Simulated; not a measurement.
## GdSF: which magnetic order is lowest

A self-consistent run ends on one state, which hangs on the start. Several orders of GdSF are therefore started and their energies compared.

Program: an electronic-structure code. Level of theory: LDA with U = 6 eV on Gd f; plane-wave spin-polarised DFT, collinear, default PAW files, self-consistent single point. Results are calculated unless marked as measured.

### Step 1. The structure

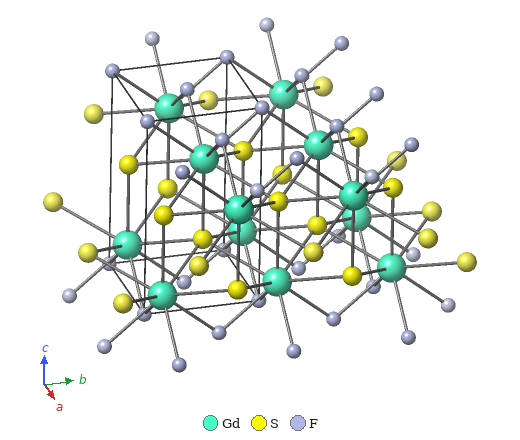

The starting structure, seen slightly off an axis (gadolinium teal, sulfur yellow, fluorine light blue). 2×2×1 cells are drawn. Some periodic images of atoms are drawn too.

### Step 2. Run 1 (ferro ++)

The first start has every moment pointing the same way.

File input.yaml:

```yaml
crystal:
  lattice:
    - [3.8297, 0.0, 0.0]
    - [0.0, 3.8297, 0.0]
    - [0.0, 0.0, 6.8529]
  atoms:
    - { symbol: Gd, position: [0.5, 0.0, 0.2295], spin: 7.0 }
    - { symbol: Gd, position: [0.0, 0.5, 0.7705], spin: 7.0 }
    - { symbol: S, position: [0.5, 0.0, 0.645] }
    - { symbol: S, position: [0.0, 0.5, 0.355] }
    - { symbol: F, position: [0.0, 0.0, 0.0] }
    - { symbol: F, position: [0.5, 0.5, 0.0] }
magnetization:
  spin_polarized: true
kpoints:
  mp_grid: { grid: [8, 8, 6] }
hamiltonian:
  xc: lda
  hubbard:
    sites: [{ species: Gd, l: f, u_eff: 6.0 }]
    projectors: ortho-atomic
scf:
  occupations: { method: fermi_dirac, width: 0.02 }
checkpoint:
  write: ground.run
  compress: false
  write_wavefunctions: false
  write_every: 100000
```

Launch:

```bash
$ dft run input.yaml --threads 4 --pin off --max-ram 8192MiB --backend cpu --events-out ev --progress --plain --runs-dir out
```

Numbers of over 12 decimals in the logs are rounded to 6 here.

The log of the run:

```text
Engine: dft, aarch64-unknown-linux-gnu
Pseudopotentials: kind: paw
Pseudopotential: Gd, paw, valence charge 18, recommended cutoff 420 eV (normal), Gd.paw
Pseudopotential: S, paw, valence charge 6, recommended cutoff 420 eV (normal), S.paw
Pseudopotential: F, paw, valence charge 7, recommended cutoff 420 eV (normal), F.paw
Functional definition: SPW92
  exchange = slater_x
  correlation = pw_c
Crystal: 6 atoms, lattice volume = 100.509 Å³
Basis set: ecut = 420 eV, 1951 PW (Γ)
Bands: 46, of which v1, the nominal top of the filled ones, is band 31 counted from 1 (30 counted from 0)
Symmetry: 16 space group operations
Space group: P4/nmm (ITA 129), of the structure as read, at distance tolerance 4.6e-5 Å
Magnetic group: BNS 129.411 (UNI 1071), of the structure as read, at distance tolerance 4.6e-5 Å
k-points: 60 of 384
Non-local potential: Gd, projectors of the file, l = 0: 3, l = 1: 2, l = 2: 2, l = 3: 3
Non-local potential: S, projectors of the file, l = 0: 2, l = 1: 2, l = 2: 2
Non-local potential: F, projectors of the file, l = 0: 2, l = 1: 2, l = 2: 1
PAW form: soft (Blöchl's): semilocal exchange-correlation on the pseudo side does not see the compensation charge
PAW frozen core: Gd, regenerated for the run's functional, and the local potential with it (the file was generated under x = pbe(κ = 0.804, μ = 0.219515), c = pbe(β = 0.066725))
PAW frozen core: S, regenerated for the run's functional, and the local potential with it (the file was generated under x = pbe(κ = 0.804, μ = 0.219515), c = pbe(β = 0.066725))
PAW frozen core: F, regenerated for the run's functional, and the local potential with it (the file was generated under x = pbe(κ = 0.804, μ = 0.219515), c = pbe(β = 0.066725))
PAW one-centre angular grid: Gd, 590 points (default); XC on 64 Gauss nodes
PAW one-centre angular grid: S, 110 points (default); XC on 64 Gauss nodes
PAW one-centre angular grid: F, 110 points (default); XC on 64 Gauss nodes
Initial density: superposition of atomic densities (chi_scale 0.1, normalization cell, long waves kept (reshape's long-wave potential 0.88 eV rms))
Starting moments: Σ|m| = 14 μB on 2 of 6 sites
Initial wavefunctions: pseudopotential atomic-orbital guess
Functional: x = slater, c = lda
SCF iter   1: F=—  HF=-21626.688436 eV  |F-HF|=—  |Δ(HF+E_count)|=         —  Δρ=2.49e-1 (↑2.49e-1 ↓2.42e-1)  dr2=4.33e2  dr2_m=1.29e-1  M=13.933 μB ∫|m|=14.091 μB  β_m=0.30  ethr=3.10e-3  ⟨swp⟩=6.7  Hψ=22056  notcnv=0
Mixer restart at iter 1: flushing history
preconditioner: auto → Kerker (q_TF=auto, 2.517 Å⁻¹)  [metal: Δε(μ)=0.000 eV  Ē_g=12.922 eV  σ=0.020 eV  W_gap=0.01  n_scr=36 (ndim 8)  ℏωp=28.2 eV  f_vac=0.000  D(μ)=6.65/eV (n_scr^D=66)]
spin=Collinear: Kerker preconditioning applied to the charge; magnetization (m = ρ↑ − ρ↓) channel mixes plain (no charge-response kernel on spin).
SCF iter   2: F=—  HF=-21595.478639 eV  |F-HF|=—  |Δ(HF+E_count)|=    3.12e1  Δρ=5.98e-2 (↑5.59e-2 ↓5.98e-2)  dr2=1.66e1  dr2_m=5.27e-1  M=14.000 μB ∫|m|=14.028 μB  β_m=0.29  ethr=3.10e-3  ⟨swp⟩=4.6  Hψ=17305  notcnv=0  defer=484
preconditioner: auto → Resta (q_TF=auto, 2.517 Å⁻¹)  ε∞=5.5  [insulator: Δε(μ)=1.269 eV  Ē_g=13.234 eV  σ=0.020 eV  W_gap=1.00  n_scr=36 (ndim 8)  ℏωp=28.2 eV  f_vac=0.000  D(μ)=0.00/eV (n_scr^D=0)  ε∞_Penn≈5.5]
spin=Collinear: Resta preconditioning applied to the charge; magnetization (m = ρ↑ − ρ↓) channel mixes plain (no charge-response kernel on spin).
SCF iter   3: F=—  HF=-21593.883367 eV  |F-HF|=—  |Δ(HF+E_count)|=    1.60e0  Δρ=3.50e-2 (↑3.22e-2 ↓3.50e-2)  dr2=8.60e0  dr2_m=3.48e-1  M=14.000 μB ∫|m|=14.071 μB  β_m=0.53  ethr=3.10e-3  ⟨swp⟩=3.1  Hψ=12369  notcnv=0  defer=534
SCF iter   4: F=—  HF=-21593.212078 eV  |F-HF|=—  |Δ(HF+E_count)|=   6.71e-1  Δρ=1.62e-2 (↑1.62e-2 ↓1.61e-2)  dr2=1.93e0  dr2_m=9.72e-3  M=14.000 μB ∫|m|=14.243 μB  β_m=0.61  ethr=3.10e-3  ⟨swp⟩=4.3  Hψ=13352  notcnv=0  defer=521
SCF iter   5: F=—  HF=-21592.866118 eV  |F-HF|=—  |Δ(HF+E_count)|=   3.46e-1  Δρ=7.66e-3 (↑7.66e-3 ↓7.37e-3)  dr2=5.59e-1  dr2_m=1.20e-3  M=14.000 μB ∫|m|=14.282 μB  β_m=0.71  ethr=3.10e-3  ⟨swp⟩=2.9  Hψ=8184  notcnv=0  defer=520
SCF iter   6: F=—  HF=-21592.714032 eV  |F-HF|=—  |Δ(HF+E_count)|=   1.52e-1  Δρ=4.71e-3 (↑4.62e-3 ↓4.71e-3)  dr2=1.59e-1  dr2_m=3.67e-3  M=14.000 μB ∫|m|=14.294 μB  β_m=0.82  ethr=9.01e-4  ⟨swp⟩=4.4  Hψ=10447  notcnv=0  defer=520
SCF iter   7: F=—  HF=-21592.694582 eV  |F-HF|=—  |Δ(HF+E_count)|=   1.95e-2  Δρ=2.58e-3 (↑2.57e-3 ↓2.58e-3)  dr2=5.87e-2  dr2_m=4.95e-5  M=14.000 μB ∫|m|=14.291 μB  β_m=0.88  ethr=2.56e-4  ⟨swp⟩=3.1  Hψ=8145  notcnv=0  defer=520
SCF iter   8: F=—  HF=-21592.679825 eV  |F-HF|=—  |Δ(HF+E_count)|=   1.48e-2  Δρ=1.23e-3 (↑1.17e-3 ↓1.23e-3)  dr2=1.14e-2  dr2_m=2.75e-5  M=14.000 μB ∫|m|=14.291 μB  β_m=0.94  ethr=9.47e-5  ⟨swp⟩=3.6  Hψ=8666  notcnv=0  defer=520
SCF iter   9: F=—  HF=-21592.677125 eV  |F-HF|=—  |Δ(HF+E_count)|=   2.70e-3  Δρ=5.47e-4 (↑5.23e-4 ↓5.47e-4)  dr2=2.21e-3  dr2_m=6.89e-6  M=14.000 μB ∫|m|=14.291 μB  β_m=0.97  ethr=1.84e-5  ⟨swp⟩=3.2  Hψ=8865  notcnv=0  defer=520
SCF iter  10: F=—  HF=-21592.676482 eV  |F-HF|=—  |Δ(HF+E_count)|=   6.43e-4  Δρ=2.72e-5 (↑2.56e-5 ↓2.72e-5)  dr2=3.67e-6  dr2_m=6.26e-8  M=14.000 μB ∫|m|=14.291 μB  β_m=0.99  ethr=3.57e-6  ⟨swp⟩=2.9  Hψ=9842  notcnv=0  defer=518
SCF iter  11: F=—  HF=-21592.676485 eV  |F-HF|=—  |Δ(HF+E_count)|=   3.33e-6  Δρ=1.16e-5 (↑8.03e-6 ↓1.16e-5)  dr2=4.64e-7  dr2_m=1.21e-8  M=14.000 μB ∫|m|=14.291 μB  β_m=0.99  ethr=5.91e-9  ⟨swp⟩=3.1  Hψ=10971  notcnv=0  defer=516
SCF iter  12: F=-21592.676485 eV  HF=-21592.676485 eV  |F-HF|=3.10e-8  |Δ(HF+E_count)|=   5.44e-9  Δρ=3.91e-6 (↑3.51e-6 ↓3.91e-6)  dr2=3.95e-8  dr2_m=4.20e-10  M=14.000 μB ∫|m|=14.291 μB  ethr=1.61e-10  ⟨swp⟩=11.0  Hψ=28502  notcnv=0
SCF 1 converged in 12 iterations: F = -21592.676485 eV  dr2 = 3.95e-8
  greatest PAW one-centre occupation: 0.997 electrons in one spin orbital (limit 2), on the Gd atom at site 1 (counted from 0), in its partial waves of l = 0
SCF converged after 12 iterations
Magnetization: 14.0000 μB (38.0000 up, 24.0000 down)
Absolute magnetization: 14.2907 μB (∫|ρ↑−ρ↓|, with the PAW one-centre terms)
Spin contamination: 0.0181 ħ² per cell (⟨S²⟩ above its minimum at these occupations)
Per-site moments (μB) at R_I (Å): [(6.918713, 1.022148), (6.918713, 1.022148), (-0.054020, 1.172035), (-0.054020, 1.172035), (-0.00860403, 1.022148), (-0.00860403, 1.022148)]
Free energy (F): -21592.676485 eV
Harris-Foulkes:  -21592.676485 eV  (|F-HF|=3.10e-8)
Internal energy: -21592.676485 eV  (E = F + TS)
E sigma→0 (E₀):  -21592.676485 eV
Fermi energy:    11.349709 eV
--- Per-component energies (eV) ---
  E_band       = -78.626020
  E_kinetic    = 1435.129962
  E_local      = -5584.068100  (includes V_loc(G=0)·N_el)
  E_nonlocal   = 795.200875
  E_hartree    = 2282.337899
  E_xc         = -816.145546
  E_vxc        = -888.740467  (∫ρ·V_xc dr)
  E_hubbard    = 0.324714  (on-site DFT+U / exact-exchange correction)
  E_vhub       = -41.589418  (the Hubbard potential's part of the band-sum identity)
  E_paw        = -14001.503189  (= ΣΔE_a)
  E_vpaw       = -359.237330  (= ΣTr[D̂ρ^β])
  E_aug_tail   = 0.004028  (compensation charges beyond the density's cutoff)
  E_ewald      = -5707.048093
  E_core_change = 3.090965  (= ΣΔE_core)
  E_smearing   = -0.000000  (= −TS)
  E_closure    = 0.000000  (closes the sum)
  Σ components = -21592.676485   (vs F -21592.676485, Δ=0.00e0)
Occupation matrices written to <dir>
```

Elapsed: 16 s, on 4 threads of Arm Neoverse V2, shared host; peak memory 0.85 GiB; 49 s of CPU time.

Site moment by atom:

```
atom  site moment (μB)
 Gd1              6.92
 Gd2              6.92
  S3             -0.05
  S4             -0.05
  F5             -0.01
  F6             -0.01
```

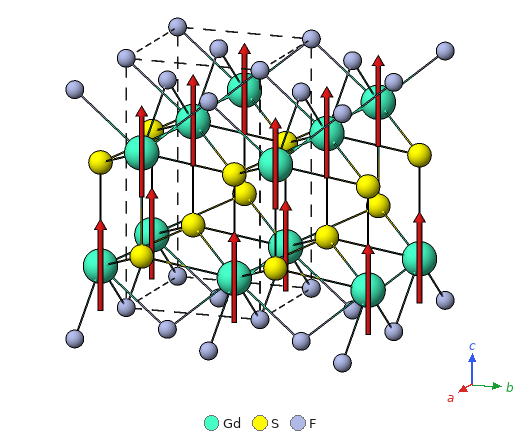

Site moment as arrows, the longest 6.92 μB. Up and down stand for the sign. Arrows give size and sign along the axis of quantisation, drawn up and down the page. 2×2×1 cells are drawn. Some periodic images of atoms are drawn too.

The run ends ferromagnetic, with moments up to 6.92 μB.

### Step 3. Run 2 (antiferro q=(1/2,1/2,0) +−+−)

Wavevectors q are in fractions of the reciprocal vectors of the first cell as typed.

Opposed moments come next; the k mesh has the same density, so that energies compare.

The cell is doubled to 12 atoms to hold this order.

input.yaml, the sections that differ from step 2:

```yaml
crystal:
  lattice:
    - [7.6594, 0.0, 0.0]
    - [3.8297, 3.8297, 0.0]
    - [0.0, 0.0, 6.8529]
  atoms:
    - { symbol: Gd, position: [0.25, 0.0, 0.2295], spin: 7.0 }
    - { symbol: Gd, position: [0.75, 0.0, 0.2295], spin: -7.0 }
    - { symbol: Gd, position: [0.75, 0.5, 0.7705], spin: 7.0 }
    - { symbol: Gd, position: [0.25, 0.5, 0.7705], spin: -7.0 }
    - { symbol: S, position: [0.25, 0.0, 0.645] }
    - { symbol: S, position: [0.75, 0.0, 0.645] }
    - { symbol: S, position: [0.75, 0.5, 0.355] }
    - { symbol: S, position: [0.25, 0.5, 0.355] }
    - { symbol: F, position: [0.0, 0.0, 0.0] }
    - { symbol: F, position: [0.5, 0.0, 0.0] }
    - { symbol: F, position: [0.0, 0.5, 0.0] }
    - { symbol: F, position: [0.5, 0.5, 0.0] }
kpoints:
  mp_grid: { grid: [4, 8, 6] }
# magnetization, hamiltonian, scf, checkpoint: as in step 2
```

The log of the run:

```text
[...]
Crystal: 12 atoms, lattice volume = 201.018 Å³
Basis set: ecut = 420 eV, 3915 PW (Γ)
Bands: 92, of which v1, the nominal top of the filled ones, is band 62 counted from 1 (61 counted from 0)
Symmetry: 8 space group operations
[...]
k-points: 52 of 192
[...]
Starting magnetic order: antiferromagnet; a translation exchanges its spin sublattices: spin-degenerate at every k-point
[...]
SCF iter   1: F=—  HF=-43254.791155 eV  |F-HF|=—  |Δ(HF+E_count)|=         —  Δρ=2.47e-1 (↑2.47e-1 ↓2.47e-1)  dr2=8.45e2  dr2_m=2.26e0  M=-0.005 μB ∫|m|=30.648 μB  β_m=0.30  ethr=3.10e-3  ⟨swp⟩=5.8  Hψ=37068  notcnv=0  defer=311
[...]
SCF iter   1: F=—  HF=-43185.350520 eV  |F-HF|=—  |Δ(HF+E_count)|=         —  Δρ=4.11e-5 (↑4.07e-5 ↓4.11e-5)  dr2=1.05e-5  dr2_m=1.33e-6  M=0.000 μB ∫|m|=28.433 μB  ethr=3.02e-9  ⟨swp⟩=2.9  Hψ=76453  notcnv=0
iteration 1: the SCF starts in the orbital order of the open f shells that the search before it chose, by its bands or by converging an SCF in each of two, with that order's moments; no other order was found more than 0.2 meV higher (one found slightly lower counts as degenerate)
[...]
SCF iter   2: F=—  HF=-43185.350534 eV  |F-HF|=—  |Δ(HF+E_count)|=         —  Δρ=5.51e-5 (↑5.51e-5 ↓5.36e-5)  dr2=5.18e-5  dr2_m=3.19e-7  M=0.000 μB ∫|m|=28.432 μB  β_m=0.30  ethr=3.02e-9  ⟨swp⟩=3.4  Hψ=17577  notcnv=0
[...]
SCF iter   6: F=-43185.350518 eV  HF=-43185.350518 eV  |F-HF|=2.94e-9  |Δ(HF+E_count)|=   2.49e-8  Δρ=6.88e-7 (↑6.83e-7 ↓6.88e-7)  dr2=4.09e-9  dr2_m=6.61e-12  M=0.000 μB ∫|m|=28.433 μB  ethr=6.16e-11  ⟨swp⟩=1.0  Hψ=26000  notcnv=0
SCF 1 converged in 6 iterations: F = -43185.350518 eV  dr2 = 4.09e-9
[...]
SCF converged after 17 iterations (11 of them in the search for the orbital order of the open f shells)
Magnetization: 0.0000 μB (62.0000 up, 62.0000 down)
Absolute magnetization: 28.4342 μB (∫|ρ↑−ρ↓|, with the PAW one-centre terms)
[...]
Per-site moments (μB) at R_I (Å): [(6.918932, 1.022148), (-6.918932, 1.022148), (6.918932, 1.022148), (-6.918932, 1.022148), (-0.011877, 1.172035), (0.011877, 1.172035), (-0.011877, 1.172035), (0.011877, 1.172035), (3.5235929559788205e-9, 1.022148), (3.523593330367924e-9, 1.022148), (3.523592719519716e-9, 1.022148), (3.5235933227910175e-9, 1.022148)]
Free energy (F): -43185.350518 eV
[...]
Internal energy: -43185.350518 eV  (E = F + TS)
E sigma→0 (E₀):  -43185.350518 eV
Fermi energy:    11.425791 eV
[...]
Occupation matrices written to <dir>
```

Elapsed: 1.7 min, on 4 threads; peak memory 1.9 GiB.

Site moment by atom:

```
atom  site moment (μB)
 Gd1              6.92
 Gd2             -6.92
 Gd3              6.92
 Gd4             -6.92
  S5             -0.01
  S6              0.01
  S7             -0.01
  S8              0.01
  F9              0.00
 F10              0.00
 F11              0.00
 F12              0.00
```

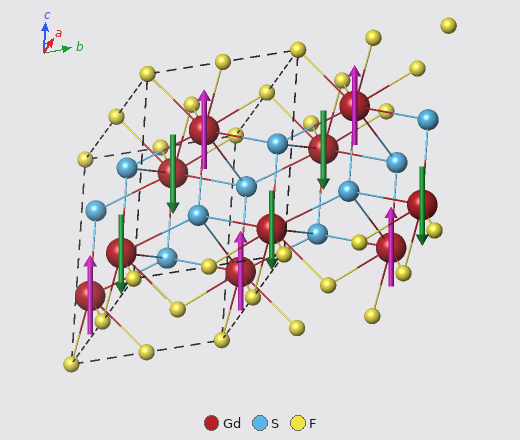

Site moment as arrows, the longest 6.92 μB. Up and down stand for the sign. Arrows give size and sign along the axis of quantisation, drawn up and down the page. The two directions have two colours. Bonds to atoms that aren't drawn are left out. 1×2×1 cells are drawn. Some periodic images of atoms are drawn too.

The run ends antiferromagnetic, with moments up to 6.92 μB, 0.204 meV an atom above the first run in free energy.

### Step 4. Start 3: antiferro +−

A self-consistent run from these starting moments shows which magnetic state they lead to.

input.yaml, the sections that differ from step 3:

```yaml
crystal:
  lattice:
    - [3.8297, 0.0, 0.0]
    - [0.0, 3.8297, 0.0]
    - [0.0, 0.0, 6.8529]
  atoms:
    - { symbol: Gd, position: [0.5, 0.0, 0.2295], spin: 7.0 }
    - { symbol: Gd, position: [0.0, 0.5, 0.7705], spin: -7.0 }
    - { symbol: S, position: [0.5, 0.0, 0.645] }
    - { symbol: S, position: [0.0, 0.5, 0.355] }
    - { symbol: F, position: [0.0, 0.0, 0.0] }
    - { symbol: F, position: [0.5, 0.5, 0.0] }
kpoints:
  mp_grid: { grid: [8, 8, 6] }
# magnetization, hamiltonian, scf, checkpoint: as in step 3
```

The log of the run:

```text
[...]
Crystal: 6 atoms, lattice volume = 100.509 Å³
Basis set: ecut = 420 eV, 1951 PW (Γ)
Bands: 46, of which v1, the nominal top of the filled ones, is band 31 counted from 1 (30 counted from 0)
Symmetry: 8 space group operations
[...]
k-points: 60 of 384 (time reversal used)
[...]
Starting moments: Σ|m| = 14 μB on 2 of 6 sites
[...]
Per-site moments (μB) at R_I (Å): [(6.918892, 1.022148), (-6.918884, 1.022148), (0.025323, 1.172035), (-0.025324, 1.172035), (-2.4844070914095544e-7, 1.022148), (-2.484407094622685e-7, 1.022148)]
Free energy (F): -21592.674864 eV
[...]
Internal energy: -21592.674864 eV  (E = F + TS)
E sigma→0 (E₀):  -21592.674864 eV
Fermi energy:    11.421601 eV
[...]
Occupation matrices written to <dir>
[key lines of the parts left out:]
SCF converged after 14 iterations
Magnetization: 0.0000 μB (31.0000 up, 31.0000 down)
```

Run time: 25 s. Hardware: 4 threads; peak memory 0.82 GiB; 98 s of CPU time.

Site moment by atom:

| atom | site moment (μB) |
| --- | --- |
| Gd1 | 6.92 |
| Gd2 | -6.92 |
| S3 | 0.03 |
| S4 | -0.03 |
| F5 | 0.00 |
| F6 | 0.00 |

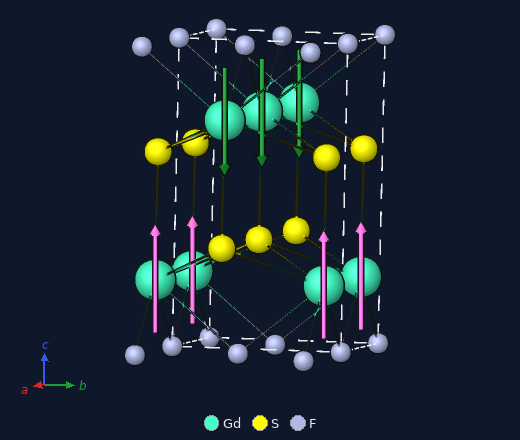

Site moment as arrows, the longest 6.92 μB. Up and down stand for the sign. Arrows give size and sign along the axis of quantisation, drawn up and down the page. The two directions have two colours. 2×1×1 cells are drawn. Some periodic images of atoms are drawn too.

The run ends antiferromagnetic, with moments up to 6.92 μB, 0.270 meV an atom above the first run in free energy.

(Part 1 of 2 ends here.)

[Logs and program files are shortened in this print: banners, set-up blocks, solver, clock and traceback lines can be left out without a mark of their own.]

[Logs are printed without paths, hosts, clocks, repeated set-up lines and the standing remarks that a program may print on its own settings, such as how far it seeks lower states.]

[Hosts, paths, dates, database ids (printed as entryN), source tags and the programs' standing remarks are cut or masked in the printed files.]

[Where a cell is said to come from a database of computed structures, the database is the Materials Project.]
